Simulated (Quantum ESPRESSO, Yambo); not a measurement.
Related calculations, starting from TiO2 (Rutile).

```xyz
6
Lattice="4.5922 0.0000 0.0000 0.0000 4.5922 0.0000 0.0000 0.0000 2.9574" Properties=species:S:1:pos:R:3 pbc="T T T"
Ti    0.0000    0.0000    0.0000
Ti    2.2961    2.2961    1.4787
O     1.4004    1.4004    0.0000
O     0.8957    3.6965    1.4787
O     3.1918    3.1918    0.0000
O     3.6965    0.8957    1.4787
```

The cell and positions come from the Crystallography Open Database and are kept as given unless a step says otherwise.

G0W0 on PBE (4×4×4 mesh, Godby-Needs plasmon pole) with the bands raised and the other setting held. Program: Yambo 5.3.0.

| run | 1000 / bands | G0W0 gap (eV) |
| --- | --- | --- |
| 284 bands, screening to 122.5 eV | 3.521 | 3.292 |
| 210 bands, screening to 122.5 eV | 4.762 | 3.316 |
| 144 bands, screening to 122.5 eV | 6.944 | 3.353 |
| 56 bands, screening to 122.5 eV | 17.86 | 3.451 |
| 39 bands, screening to 122.5 eV | 25.64 | 3.553 |

Fit the values against 1000 / bands by a straight line and predict the withheld run, 89 bands, screening to 122.5 eV (1000 / bands = 11.24). How good is the prediction?

Least squares: the means are x = 11.75 and y = 3.393 eV; Σ(x − x̄)(y − ȳ) = 4.137 and Σ(x − x̄)² = 369.9, so the slope is 0.01118.

G0W0: 3.261 +0.01118 x eV, with an r.m.s. residual of 0.009 eV. It predicts 3.387 eV; the run gave 3.406 eV, a miss of +0.019 eV, 7 % of the range of the series. The prediction is good.

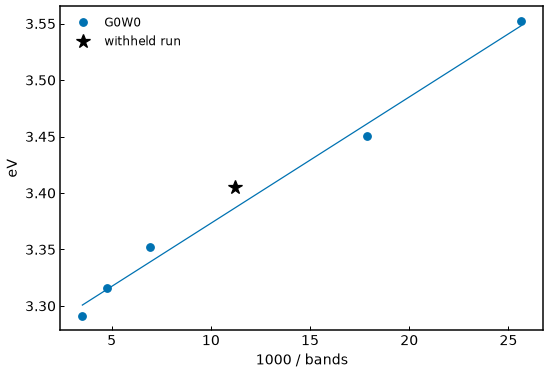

The fit and the withheld run.

An intercept here is a limit in this one setting alone. Bands and cutoff are coupled, so one setting never gives the basis limit.

Limits: not at the basis limit; coarse k mesh.

Measured cost of this study's runs, whether or not they are used above (PBE, TiO2, 6 atoms, cutoff 76 Ry), on shared hosts:

| program | run | k-mesh | bands | hardware | wall time |
| --- | --- | --- | --- | --- | --- |
| Quantum ESPRESSO's pw.x | SCF | 4×4×8 | – | 8 MPI ranks of Arm Neoverse V2 | 20 s |
| Quantum ESPRESSO's pw.x | states at fixed density | 4×4×4 | 284 | 8 MPI ranks of Arm Neoverse V2 | 54 s |

Each time is that of one step. Some steps read the files of earlier runs, which need not all be listed here.

[Paths, hosts, dates, memory and timing lines, banners, echoed tables and standing remarks are left out of the program output.]

[Logs are printed without paths, hosts, clocks, repeated set-up lines and the standing remarks that a program may print on its own settings, such as how far it seeks lower states.]

[Runs of the session that timed out or met a known fault of the program may be left out.]

[Hosts, paths, dates, database ids (printed as entryN), source tags and the programs' standing remarks are cut or masked in the printed files.]

[This study's Quantum ESPRESSO runs used version 7.5.]
